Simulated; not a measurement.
# V: single-point calculation

System: V (Im-3m, 1 atom in the cell).
Method: DFT HSE06, scalar-relativistic, plane waves, PAW, no spin polarisation (unnamed code).

The structure derives from an entry of the Crystallography Open Database. Figures and captions count atoms from 1; the log counts them from 0 in places.

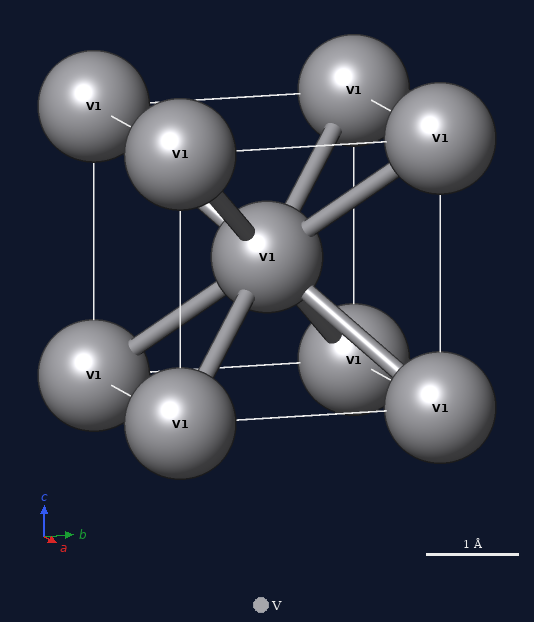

*The structure as given in the input (ball-and-stick view of the cell 2 times as large as that of the calculation, set on its symmetry axes, seen slightly off an axis; atoms are numbered from 1 in the order of the input).*

Near neighbours in the crystal (not all of them lie inside the picture): V has 8 V at 2.60 Å.

**Results in brief**

```tsv
quantity	value
outcome	converged
space group (tolerance 0.01 Å)	Im-3m (229)
electrons treated	13
free energy	−2910.8612 eV
Fermi energy	16.364 eV
gap on the k-point mesh	none (metallic)
pressure	−5.97 GPa
largest force (length of the vector)	under 0.001 eV/Å
hardware	2 threads of Intel Xeon (Granite Rapids), 32 GiB of memory available, shared host
wall time	20 s (CPU time 36 s)
peak memory	1.3 GiB
```

**Remarks**

The program warns: the exchange loop's threshold is looser than advised for the stress; the SCF threshold is looser than advised for the printed stress. The run has no spin polarisation, so a magnetic state may lie lower. The cell is under a tension of 6.0 GPa at this level, so it is not at its equilibrium volume.

**The input**
```yaml
crystal:
  lattice:
    - [-1.4983851312, 1.4983851312, 1.4983851312]
    - [1.4983851312, -1.4983851312, 1.4983851312]
    - [1.4983851312, 1.4983851312, -1.4983851312]
  atoms:
    - { symbol: V, position: [0.0, 0.0, 0.0] }
basis:
  ecutwfc: 420
  ecutrho_ratio: 4
kpoints:
  mp_grid: { grid: [10, 10, 10] }
hamiltonian:
  xc: hse06
scf:
  occupations: { method: gaussian, width: 0.05 }
output:
  forces: true
  stress: true
  eigenvalues: true
  populations: true
```

Launched with:
```bash
dft run input.yaml --threads 2 --pin off --max-ram 5120MiB --backend cpu --events-out ev --progress --plain --runs-dir out
```

**What the program printed**
```
Warning: output.stress: scf.convergence.dr2_threshold = 1e-7 eV (the SCF's general default) is looser than the 1e-10 eV advised for a printed stress (1e-10 eV for each atom of the cell: 1). What an SCF threshold leaves in a stress goes as its square root, and in the free energy as the threshold itself, and one threshold admits the most on a small cell: of the crystals measured, under no hybrid functional and no lock of the moments, on runs that ended without the residual-converged pass, on stresses that held no estimate of that error, the worst erred by over 100 MPa in a component at 1e-7 eV an atom and by under 5 at 1e-10. Set scf.convergence.dr2_threshold to 1e-10 eV or tighter. The threshold is an SCF's pass mark: one that does not reach it within its budget of iterations ends unconverged, or closes short of it on a stop that the run arms, and scf.convergence.dr2_threshold's page says what that costs each kind of run
Warning: output.stress: scf.exx.energy_threshold = 1e-6 eV is looser than the 1e-8 eV advised for a stress under a hybrid functional (1e-8 eV for each atom of the cell: 1). Every SCF of the exchange loop can meet its threshold on dr2 while the loop round them stops early: no threshold on dr2 bounds what that leaves in the stress. Set scf.exx.energy_threshold to 1e-8 eV or tighter. The threshold is the loop's pass mark: a loop that does not reach it within its budget of cycles ends unconverged, and scf.exx.energy_threshold's page has the law
Engine: dft, x86_64-unknown-linux-gnu
Pseudopotentials: kind: paw
Pseudopotential: V, paw, valence charge 13, recommended cutoff 420 eV (normal), V.paw
Functional definition: HSE06
  parameter a = 0.25
  parameter omega = 0.11/bohr
  exchange = pbe_x - a*pbe_x_sr(omega) + a*exact_x_sr(omega)
  correlation = pbe_c
Crystal: 1 atoms, lattice volume = 13.456 Å³
Basis set: ecut = 420 eV, 249 PW (Γ), exchange–correlation on 36×36×36 points (8 copies of the dense FFT grid, shifted against one another)
Bands: 11, of which v1, the nominal top of the filled ones, is band 7 counted from 1 (6 counted from 0)
Symmetry: 48 space group operations
Space group: Im-3m (ITA 229), of the structure as read, at distance tolerance 2.4e-5 Å
k-points: 47 of 1000
Non-local potential: V, projectors of the file, l = 0: 3, l = 1: 2, l = 2: 3, l = 3: 1
PAW form: soft (Blöchl's): semilocal exchange-correlation on the pseudo side does not see the compensation charge
PAW frozen core: V, regenerated for the run's functional, and the local potential with it (the file was generated under x = pbe(κ = 0.804, μ = 0.2195149727645171), c = pbe(β = 0.06672455060314922))
PAW one-centre angular grid: V, 590 points (default); XC on 64 Gauss nodes
Initial density: superposition of atomic densities (neutral atoms: chi_scale 0, normalization atom), corrected by the library's trained network
Initial wavefunctions: pseudopotential atomic-orbital guess
Functional: x = pbe(κ = 0.804, μ = 0.2195149727645171), c = pbe(β = 0.06672455060314922), warm-up for x = pbe(κ = 0.804, μ = 0.2195149727645171) + 0.25 (exact − pbe) at short range (hse, ω = 0.20786987370883472 Å⁻¹), c = pbe(β = 0.06672455060314922); HSE06 as pw.x's `hse` composes it (authors' and Libxc's form: `xc: wpbeh`)
SCF iter   1: F=—  HF=-2912.413789 eV  |F-HF|=—  |Δ(HF+E_count)|=         —  Δρ=8.09e-3  dr2=4.60e-3  ethr=1.77e-3  ⟨swp⟩=5.4  Hψ=1989  notcnv=0
preconditioner: auto → none  [metal: Δε(μ)=0.049 eV  Ē_g=6.739 eV  σ=0.050 eV  W_gap=0.45  n_scr=0 (ndim 8)  ℏωp=22.6 eV  f_vac=0.000  D(μ)=1.60/eV (n_scr^D=18)]
SCF iter   2: F=—  HF=-2912.413353 eV  |F-HF|=—  |Δ(HF+E_count)|=   4.36e-4  Δρ=3.84e-3  dr2=8.28e-4  ethr=3.54e-5  ⟨swp⟩=3.0  Hψ=1221  notcnv=0  defer=1
SCF iter   3: F=—  HF=-2912.413220 eV  |F-HF|=—  |Δ(HF+E_count)|=   1.33e-4  Δρ=1.91e-3  dr2=1.94e-4  ethr=6.37e-6  ⟨swp⟩=2.9  Hψ=1120  notcnv=0
iter 4 solved again at ethr=7.25e-8 eV; its pass at ethr=1.49e-6 eV (dr2=9.43e-6 eV) is discarded
SCF iter   4: F=—  HF=-2912.413214 eV  |F-HF|=—  |Δ(HF+E_count)|=   5.78e-6  Δρ=4.45e-4  dr2=9.22e-6  ethr=7.25e-8  ⟨swp⟩=2.0  Hψ=1645  notcnv=0
SCF iter   5: F=—  HF=-2912.413214 eV  |F-HF|=—  |Δ(HF+E_count)|=   4.98e-7  Δρ=5.21e-5  dr2=1.10e-7  ethr=7.09e-8  ⟨swp⟩=2.3  Hψ=839  notcnv=0
SCF iter   6: F=—  HF=-2912.413214 eV  |F-HF|=—  |Δ(HF+E_count)|=   2.98e-8  Δρ=5.31e-6  dr2=1.56e-9  ethr=8.45e-10  ⟨swp⟩=3.0  Hψ=908  notcnv=0
SCF iter   7: F=-2912.413214 eV  HF=-2912.413214 eV  |F-HF|=3.91e-11  |Δ(HF+E_count)|=  1.33e-10  Δρ=1.14e-6  dr2=6.69e-11  ethr=1.20e-11  ⟨swp⟩=3.9  Hψ=1171  notcnv=0
SCF 1 converged in 7 iterations: F = -2912.413214 eV  dr2 = 6.69e-11
  greatest PAW one-centre occupation: 1.000 electrons in one spin orbital (limit 2), on the V atom at site 0 (counted from 0), in its partial waves of l = 0
Initial density: handed on by an earlier stage of this run
Initial wavefunctions: those handed on with the density
Functional: x = pbe(κ = 0.804, μ = 0.2195149727645171) + 0.25 (exact − pbe) at short range (hse, ω = 0.20786987370883472 Å⁻¹), c = pbe(β = 0.06672455060314922); HSE06 as pw.x's `hse` composes it (authors' and Libxc's form: `xc: wpbeh`)
Exchange kernel: α = 0.2500, screened, ω = 0.2079 Å⁻¹, Wigner–Seitz truncation, v(0) = 1046.8704 eV·Å³, q-mesh 10×10×10, nearest image of the exchange supercell L = 25.95 Å, pair-density grid 12×12×12, without the augmentation charges, whose exchange is taken in its separable form by FFT convolution over the k-point mesh (sized by the pseudopotential files, 15×15×15 at the most), smooth part of the exact exchange by density-matrix convolution
Frozen-core exchange: fock
iter 1 solved again at ethr=9.59e-4 eV; its pass at ethr=1.00e-1 eV (dr2=1.25e-1 eV) is discarded
SCF iter   1: F=—  HF=-2910.910131 eV  |F-HF|=—  |Δ(HF+E_count)|=         —  Δρ=3.62e-2  dr2=1.67e-1  ethr=9.59e-4  ⟨swp⟩=3.2  Hψ=2325  notcnv=0
preconditioner: auto → none  [insulator: Δε(μ)=0.190 eV  Ē_g=8.079 eV  σ=0.050 eV  W_gap=0.75  n_scr=0 (ndim 8)  ℏωp=22.6 eV  f_vac=0.000  D(μ)=0.22/eV (n_scr^D=0)]
SCF iter   2: F=—  HF=-2910.856180 eV  |F-HF|=—  |Δ(HF+E_count)|=   5.40e-2  Δρ=1.23e-2  dr2=1.35e-2  ethr=9.59e-4  ⟨swp⟩=3.5  Hψ=1494  notcnv=0
SCF iter   3: F=—  HF=-2910.851600 eV  |F-HF|=—  |Δ(HF+E_count)|=   4.58e-3  Δρ=2.10e-3  dr2=1.84e-3  ethr=9.49e-5  ⟨swp⟩=3.0  Hψ=1334  notcnv=0
SCF iter   4: F=—  HF=-2910.861812 eV  |F-HF|=—  |Δ(HF+E_count)|=   1.02e-2  Δρ=3.46e-3  dr2=1.54e-3  ethr=1.38e-6  ⟨swp⟩=3.9  Hψ=1492  notcnv=0
SCF iter   5: F=—  HF=-2910.861305 eV  |F-HF|=—  |Δ(HF+E_count)|=   5.07e-4  Δρ=1.81e-4  dr2=4.11e-5  ethr=1.38e-6  ⟨swp⟩=3.9  Hψ=1327  notcnv=0
SCF iter   6: F=—  HF=-2910.861517 eV  |F-HF|=—  |Δ(HF+E_count)|=   2.12e-4  Δρ=4.70e-4  dr2=2.62e-5  ethr=1.16e-8  ⟨swp⟩=4.1  Hψ=1451  notcnv=0
SCF iter   7: F=-2910.861509 eV  HF=-2910.861509 eV  |F-HF|=6.53e-8  |Δ(HF+E_count)|=   8.17e-6  Δρ=1.20e-5  dr2=2.30e-6  ethr=1.16e-8  ⟨swp⟩=3.9  Hψ=1201  notcnv=0
SCF 2 stopped early in 7 iterations: F = -2910.861509 eV  dr2 = 2.30e-6
hybrid outer 1: dexx = +1.097e-2 eV, tail = 3.99e-5 eV
Exchange kernel: α = 0.2500, screened, ω = 0.2079 Å⁻¹, Wigner–Seitz truncation, v(0) = 1046.8704 eV·Å³, q-mesh 10×10×10, nearest image of the exchange supercell L = 25.95 Å, pair-density grid 12×12×12, without the augmentation charges, whose exchange is taken in its separable form by FFT convolution over the k-point mesh (sized by the pseudopotential files, 15×15×15 at the most), smooth part of the exact exchange by density-matrix convolution
Frozen-core exchange: fock
SCF iter   1: F=—  HF=-2910.861196 eV  |F-HF|=—  |Δ(HF+E_count)|=         —  Δρ=1.47e-4  dr2=1.54e-6  ethr=1.54e-6  ⟨swp⟩=3.1  Hψ=1179  notcnv=0
preconditioner: auto → none  [insulator: Δε(μ)=0.189 eV  Ē_g=7.927 eV  σ=0.050 eV  W_gap=0.90  n_scr=0 (ndim 8)  ℏωp=22.6 eV  f_vac=0.000  D(μ)=0.32/eV (n_scr^D=0)]
SCF iter   2: F=—  HF=-2910.861197 eV  |F-HF|=—  |Δ(HF+E_count)|=   1.35e-6  Δρ=5.04e-5  dr2=1.02e-7  ethr=8.84e-9  ⟨swp⟩=3.4  Hψ=959  notcnv=0
SCF iter   3: F=—  HF=-2910.861197 eV  |F-HF|=—  |Δ(HF+E_count)|=   1.70e-7  Δρ=2.38e-5  dr2=3.80e-8  ethr=4.85e-10  ⟨swp⟩=3.2  Hψ=1035  notcnv=0  defer=1
SCF iter   4: F=-2910.861197 eV  HF=-2910.861197 eV  |F-HF|=1.65e-9  |Δ(HF+E_count)|=   1.92e-9  Δρ=8.33e-6  dr2=4.44e-9  ethr=2.00e-10  ⟨swp⟩=2.9  Hψ=927  notcnv=0
SCF 3 converged in 4 iterations: F = -2910.861197 eV  dr2 = 4.44e-9
  Residual-converged pass: ⟨swp⟩=3.0  Hψ=983  notcnv=0  max |occ|·‖R‖ = 2.4e-6 eV (tolerance 2.4e-6 eV)  dr2=4.37e-9  dr2_onsite=2.66e-10  max |Δocc| = 4.6e-11
```

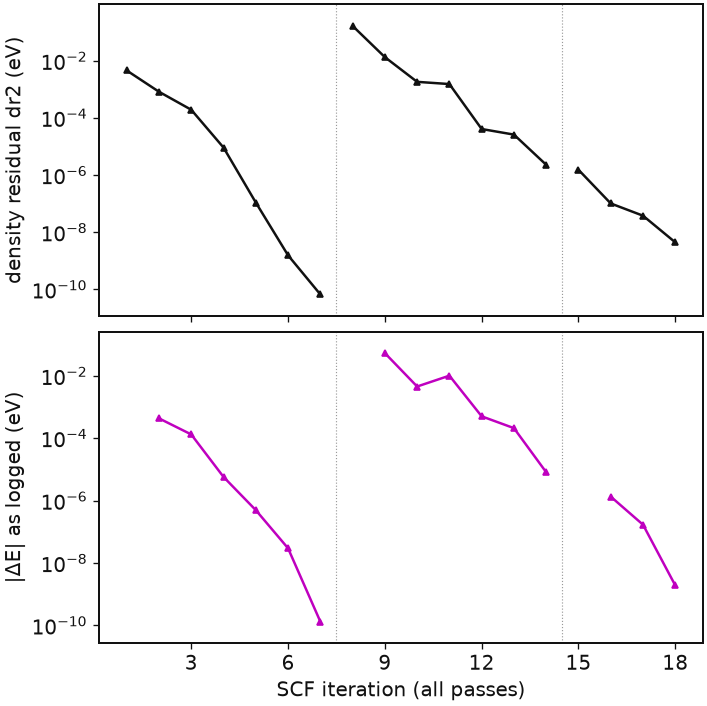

*Convergence of the self-consistent field: density residual dr2 and size of the energy change against the SCF iteration. The run starts with a semilocal functional; after that each stretch between dotted lines is one SCF of the hybrid functional between two exact rebuilds of the exchange operator by the outer loop. Early passes are stopped at a loose threshold.*

The passes take 7, 7 and 4 iterations.

```
hybrid outer 2: dexx = +2.271e-6 eV, tail = 3.00e-8 eV, Δε = 5.72e-3 eV (about 1.69e-4 eV left of the loop's levels)
hybrid SCF converged: 2 outer / 11 inner (+7 warm-up), last move |dexx| = 2.27e-6 eV, tail = 3.00e-8 eV
Stability not checked: this state was not tested for a lower state beside it, because the functional holds exact exchange (a hybrid, or Hartree-Fock), whose exchange loop this test does not read (fock_operator; see scf.lower_state_search)
Free energy (F): -2910.861197 eV
Frozen-core exchange: fock
Harris-Foulkes:  -2910.861197 eV  (|F-HF|=1.65e-9)
Internal energy: -2910.860798 eV  (E = F + TS)
E sigma→0 (E₀):  -2910.860998 eV
Entropy (-TS):   -0.000399 eV (-0.399 meV/atom)
Fermi energy:    16.363573 eV
--- Per-component energies (eV) ---
  E_band       = -179.432139
  E_kinetic    = 336.303694
  E_local      = -882.682359  (includes V_loc(G=0)·N_el)
  E_nonlocal   = -48.847263
  E_hartree    = 402.968584
  E_xc         = -104.864543
  E_vxc        = -131.796298  (∫ρ·V_xc dr)
  E_exx        = -45.929477  (= α·E_x^exact, valence–valence)
  E_paw        = -1090.001479  (= ΣΔE_a)
  E_vpaw       = -166.487828  (= ΣTr[D̂ρ^β])
  E_aug_tail   = 0.000250  (compensation charges beyond the density's cutoff)
  E_ewald      = -1477.627530
  E_core_change = -0.180672  (= ΣΔE_core)
  E_smearing   = -0.000399  (= −TS)
  E_closure    = -0.000003  (closes the sum)
  Σ components = -2910.861197   (vs F -2910.861197, Δ=0.00e0)
--- Forces (eV/Å), atoms counted from 1 ---
  atom   1  V      0.00000000    -0.00000000     0.00000000
  max |Σ_I F_I| component: 1.05e-30 eV/Å
--- Stress (GPa, compression-positive) ---
       -5.968892       0.000000      -0.000000
        0.000000      -5.968892      -0.000000
       -0.000000       0.000000      -5.968892
  P = ⅓ Tr σ = -5.9689 GPa (-59.689 kbar)
--- Band table (eV; the first three rows and the last of 47) ---
  k-point 0: bands = ["-52.4820", "-24.0556", "-24.0556", "-24.0556", "8.6433", "17.1742", "17.1742", "17.1742", "19.7682", "19.7682", "38.0417"]
  k-point 1: bands = ["-52.4617", "-24.1555", "-24.0846", "-24.0556", "9.0922", "16.9202", "17.0759", "17.4912", "19.5390", "19.7672", "37.3841"]
  k-point 2: bands = ["-52.4084", "-24.4122", "-24.1596", "-24.0554", "10.3086", "16.2927", "16.6560", "18.3778", "19.2874", "19.7921", "35.2911"]
  k-point 46: bands = ["-52.1223", "-24.7101", "-24.7101", "-24.7101", "12.8391", "12.8391", "20.9317", "20.9317", "20.9317", "27.4233", "27.4233"]
--- Löwdin populations: 1 site ---
  site symbol       q [e]
     0      V     12.8248
  spilling = 0.013474 (of n_electrons = 13.000000)
```

**File populations.tsv**
```
# site	symbol	l	j	q
# orbitals = lowdin
# n_electrons = 13.000000
# spilling = 0.013474
0	V	0_3S	-	1.982372
0	V	0_4S	-	0.881761
0	V	1_3P	-	5.989432
0	V	2_3D	-	3.971268
```

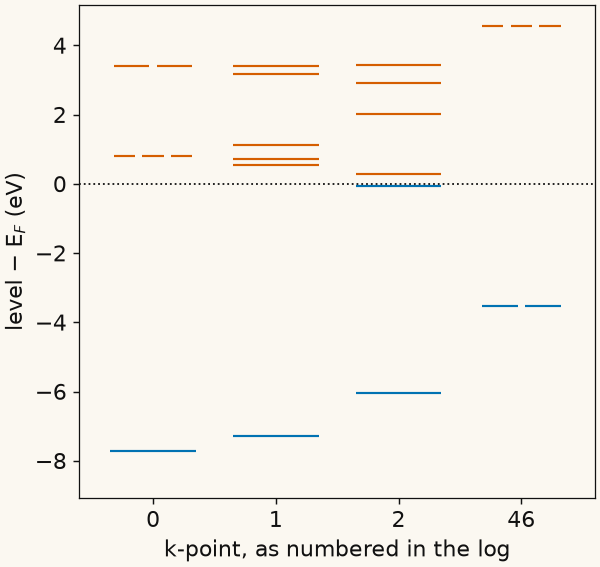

*Kohn–Sham levels near the Fermi level (dotted) at the few k-points that the log prints; levels within 0.02 eV of each other stand side by side.*

The system is metallic on the full mesh.
